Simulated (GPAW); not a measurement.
# NaCl: what the settings do to the optical spectrum, part 2 of 2

How far do the settings move the optical read-outs of NaCl?

GPAW 26.7.0; DFT, RPBE, plane-wave PAW (GPAW data sets), scalar-relativistic, RPA, optical limit.

So far, electronic dielectric constant ε∞, mean over x, y and z (by symmetry where fewer were run): step 4 (dielectric function, RPA) 3.05.

## 7. Fewer bands (continued)

The runs together. The Im ε by photon energy; read off at these points:

| photon energy (eV) | base run | fewer bands |
| --- | --- | --- |
| 0.0 | 0 | 0 |
| 1.0 | 0.00286 | 0.00276 |
| 2.0 | 0.00603 | 0.00582 |
| 3.0 | 0.00991 | 0.00957 |
| 4.0 | 0.0152 | 0.0147 |
| 5.0 | 0.0233 | 0.0225 |
| 6.0 | 0.0382 | 0.0369 |
| 7.0 | 0.0753 | 0.0725 |
| 8.0 | 0.628 | 0.600 |
| 9.0 | 1.87 | 1.81 |
| 10.0 | 5.66 | 5.48 |
| 10.2 | 6.79 | 6.57 |
| 11.0 | 6.40 | 6.09 |
| 11.2 | 6.81 | 6.50 |
| 12.0 | 3.43 | 3.19 |
| 12.7 | 5.43 | 5.41 |
| 13.0 | 2.20 | 2.19 |
| 13.9 | 5.72 | 5.25 |
| 14.0 | 4.49 | 4.70 |
| 15.0 | 1.25 | - |
| 16.0 | 1.09 | - |
| 17.0 | 1.30 | - |
| 18.0 | 1.40 | - |
| 19.0 | 1.57 | - |
| 19.6 | 6.36 | - |
| 20.0 | 2.16 | - |
| 21.0 | 1.56 | - |
| 22.0 | 0.558 | - |
| 23.0 | 0.302 | - |
| 24.0 | 0.311 | - |

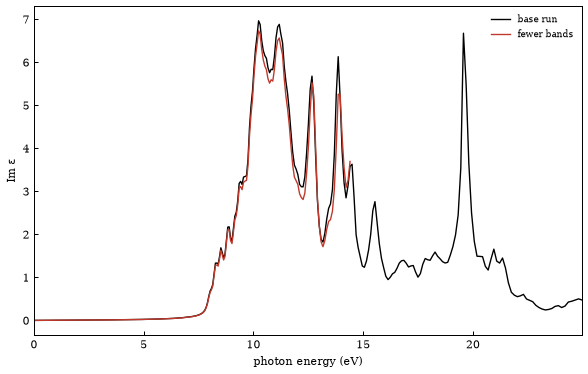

Im ε, plotted against photon energy.

ε∞ goes from 3.05 to 2.95 and the main peak stays at 10.3 eV, at about the same cost with the bands' step included (this step alone took 2.9 s, against 3.6 s).

## 8. Broadening, 0.02 eV

Only the lines' width or shape changes, not the transitions.

Contents of df.py:

```python
from gpaw.response.df import DielectricFunction

df = DielectricFunction('full.gpw', frequencies={'type': 'nonlinear', 'domega0': 0.03, 'omega2': 8},
                        ecut=80,
                        eta=0.02,
                        nbands=22,
                        txt='df.txt')
for direction in ['x']:
    df.get_dielectric_function(xc='RPA', direction=direction, filename=f'df_{direction}.csv')
```

Launch:

```
OMP_NUM_THREADS=1 python df.py
```

Numbers of over 12 decimals in the logs are rounded to 6 here.

Log:

```text
Using integrator: PointIntegrator
NonLinearFrequencyDescriptor(from 0.000 to 61.014 eV, 490 points)
Nonperiodic BCs:  [False False False]
Using integrator: PointIntegrator
NonLinearFrequencyDescriptor(from 0.000 to 61.014 eV, 490 points)
Nonperiodic BCs:  [False False False]

Calculating chi0 body with:
    Ground state adapter containing:
    Number of spins: 1
    Number of kpoints: 1728
    Number of irreducible kpoints: 84
    Number of completely occupied states: 7
    Number of partially occupied states: 7

    Linear response parametrization:
    q_c: [0.0, 0.0, 0.0]
[...]
Calculating chi0 optical extensions with:
    Ground state adapter containing:
    Number of spins: 1
    Number of kpoints: 1728
    Number of irreducible kpoints: 84
    Number of completely occupied states: 7
    Number of partially occupied states: 7

    Linear response parametrization:
    Number of frequency points: 490
    Planewave cutoff: 80.0
    Number of bands: 22
    Number of planewaves: 33
    Broadening (eta): 0.02
Integrating chi0 head and wings.

Symmetries of q_c:
    Direct symmetries (Uq -> q): 48
    Indirect symmetries (TUq -> q): 0
In total 48 allowed symmetries.

84 groups of equivalent kpoints. 95.138889% reduction.

Integral kind: spectral function wings
```

The job ended after 3.8 s (1 thread of Intel Xeon Platinum 8488C (Sapphire Rapids), shared host; peak memory 0.21 GiB).

This step gave:

* electronic dielectric constant ε∞, mean over x, y and z (by symmetry where fewer were run): 3.053

The sum runs over mesh points 0.18 Å⁻¹ apart with no interpolation, so peaks are partly noise of the mesh and static values carry its error.

The Im ε has structure finer than the step of the table below, so its rows give means over 1 eV, whole bins alone (the curve runs from 0 to 25.0 eV). Peaks (eV: height): base run 10.2: 6.96, 11.2: 6.88, 12.7: 5.68, 13.9: 6.13, 15.5: 2.76, 19.6: 6.67; broadening, 0.02 eV 10.2: 8.75, 11.2: 8.20, 11.3: 8.15, 12.7: 7.64, 13.9: 9.45, 14.5: 4.80, 19.6: 13.5.

The runs together. The Im ε by photon energy; means over each step:

| photon energy (eV) | base run | broadening, 0.02 eV |
| --- | --- | --- |
| 1 | 0.00287 | 5.7e-4 |
| 2 | 0.00606 | 0.00121 |
| 3 | 0.00997 | 0.00199 |
| 4 | 0.0153 | 0.00306 |
| 5 | 0.0236 | 0.00483 |
| 6 | 0.0391 | 0.00828 |
| 7 | 0.0795 | 0.0177 |
| 8 | 0.697 | 0.613 |
| 9 | 2.23 | 2.20 |
| 10 | 5.28 | 5.51 |
| 11 | 6.19 | 6.44 |
| 12 | 3.85 | 3.65 |
| 13 | 3.26 | 3.30 |
| 14 | 3.91 | 4.14 |
| 15 | 1.90 | 1.76 |
| 16 | 1.44 | 1.41 |
| 17 | 1.27 | 1.25 |
| 18 | 1.38 | 1.37 |
| 19 | 1.96 | 1.85 |
| 20 | 2.97 | 3.42 |
| 21 | 1.37 | 1.36 |
| 22 | 0.651 | 0.591 |
| 23 | 0.334 | 0.293 |
| 24 | 0.341 | 0.322 |

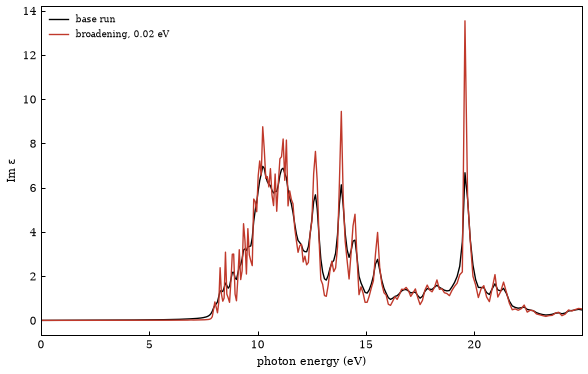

Im ε, plotted against photon energy.

ε∞ stays at 3.05, at about the same cost with the bands' step included (this step alone took 3.8 s, against 3.6 s).

## 9. The ladder

Missteps, static runs and runs along another axis are left out of this table.

Times include the step that made the bands; memory is that of the last step alone.

Times are for 1 thread of Intel Xeon Platinum 8488C (Sapphire Rapids), shared host. Results by setting:

| no. | run | electronic dielectric constant ε∞, mean over x, y and z (by symmetry where fewer were run) | time | memory (GiB) |
| --- | --- | --- | --- | --- |
| 1 | dielectric function, RPA | 3.052 | 14 s | 0.21 |
| 2 | local-field cutoff, 100 eV | 3.047 | 14 s | 0.26 |
| 3 | fewer bands | 2.952 | 13 s | 0.21 |
| 4 | broadening, 0.02 eV (k not converged) | 3.053 | 14 s | 0.21 |

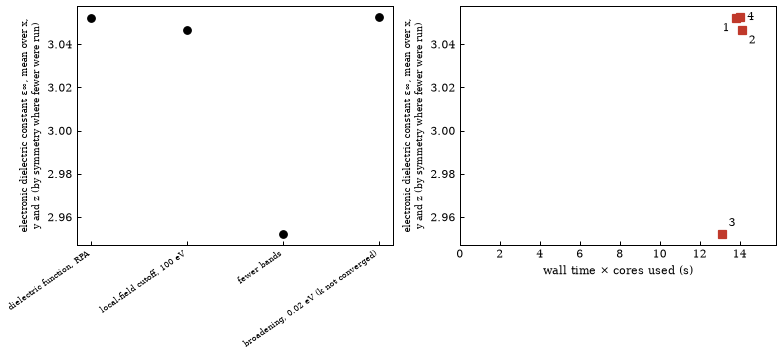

The series as plots; the last panel sets the first result against cost, with the runs numbered as in the table.

## 10. Summary of results

| Quantity | Value |
| --- | --- |
| electronic dielectric constant ε∞, mean over x, y and z (by symmetry where fewer were run) (RPA) | 3.05 |
| main peak of Im epsilon, first axis | 10.3 eV |

What this shows: ε∞, missteps apart, moves most in “fewer bands” (-3 %). It changes by under 1 % in “local-field cutoff, 100 eV” and “broadening, 0.02 eV”. On the mesh the gap is 4.62 eV and the least direct gap 4.62 eV. Across the runs of step 9 the electronic dielectric constant ε∞, mean over x, y and z (by symmetry where fewer were run) runs from 2.95 (fewer bands) to 3.05 (broadening, 0.02 eV (k not converged)). Excitons and phonon-assisted transitions are missing; RPBE gaps are as a rule too small, which pulls the onset down and ε∞ up. The sum runs over mesh points, so small or evenly spaced maxima can still be ripples of the mesh.

[Machine, clock and banner lines and Python warnings are left out of the logs.]

[Logs are printed without paths, hosts, clocks, repeated set-up lines and the standing remarks that a program may print on its own settings, such as how far it seeks lower states.]

[Hosts, paths, dates, database ids (printed as entryN), source tags and the programs' standing remarks are cut or masked in the printed files.]
